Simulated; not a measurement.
# Lattice vibrations of ZrB along high-symmetry lines

ZrB in the cubic space group Fm3̄m; a = 4.863 Å. The plot shows phonons computed with PBEsol from force constants that density-functional perturbation theory gave on 4 × 4 × 4 wavevectors, at the computed lattice constants.

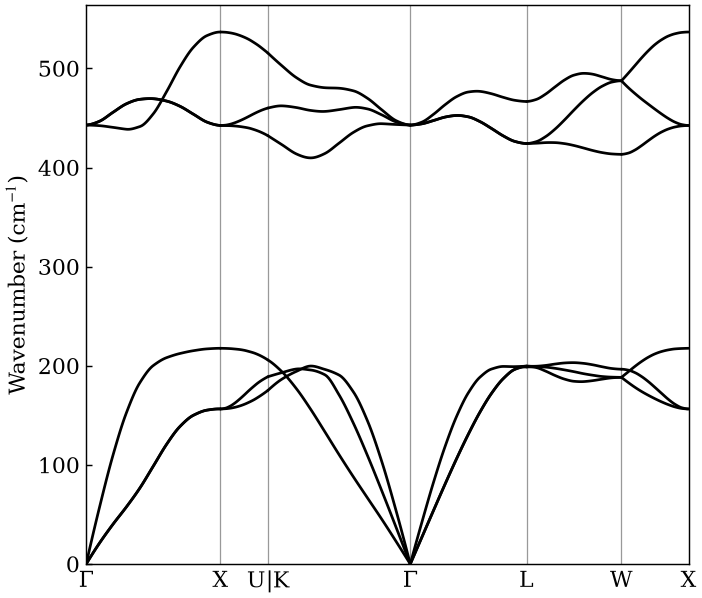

The highest frequency on these lines is 537 cm⁻¹, at X. A gap from 218 to 410 cm⁻¹ parts the acoustic from the optical branches on these lines. The slopes of the acoustic branches next to Γ give speeds of sound towards X of 3.1 km/s for the two transverse waves and 8.4 km/s for the longitudinal one. Along Γ–X, for example, the two lowest branches coincide: they are the transverse acoustic pair, which reaches 156 cm⁻¹ at X. The zero-point energy comes to 59 meV per atom.

| point | frequencies (cm⁻¹) |
| --- | --- |
| Γ | 0.0 (3×), 443 (3×) |
| X | 156 (2×), 218, 442 (2×), 537 |
| U, K | 175, 189, 206, 432, 460, 516 |
| L | 199, 200 (2×), 424 (2×), 467 |
| W | 188 (2×), 197, 413, 488 (2×) |

Cost of the run (DFPT phonons, PBEsol, ZrB, 2 atoms, k-mesh 16×16×16, cutoff 420 eV, q-mesh 4×4×4): 3.1 min of wall time on 4 threads of Arm Neoverse V2, shared host.
